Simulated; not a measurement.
# Si on the O site in CaO: how the atoms around it move

Si on the O site in CaO, a crystal with space group Fm3̄m: charge state −2, in a supercell of 54 atoms. The atoms were relaxed with r²SCAN.

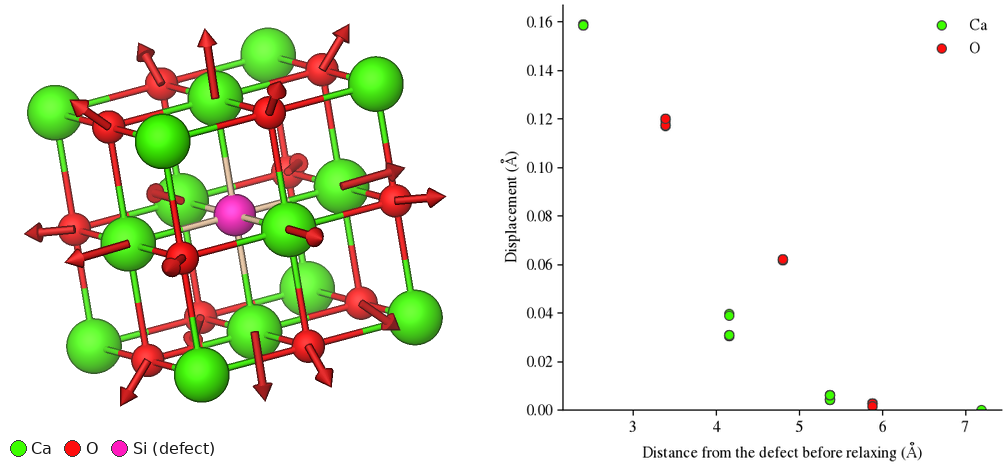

Left: the surroundings of the defect before relaxing, with arrows 9 times as long as the displacements. Right: how far each other atom moves.

The nearest neighbours of the Si atom are six Ca. Their distance from it grows from 2.40 to 2.56 Å on average. The largest displacement of another atom is 0.16 Å; beyond 5.1 Å, half the shortest distance between a defect and its periodic image, no atom moves by more than 0.01 Å.

The run (relaxation of atoms, r2SCAN, Ca27SiO26, 54 atoms, charge -2, k-mesh 1×1×1, cutoff 500 eV) took 1.9 min on 4 threads of Arm Neoverse V2, shared host.
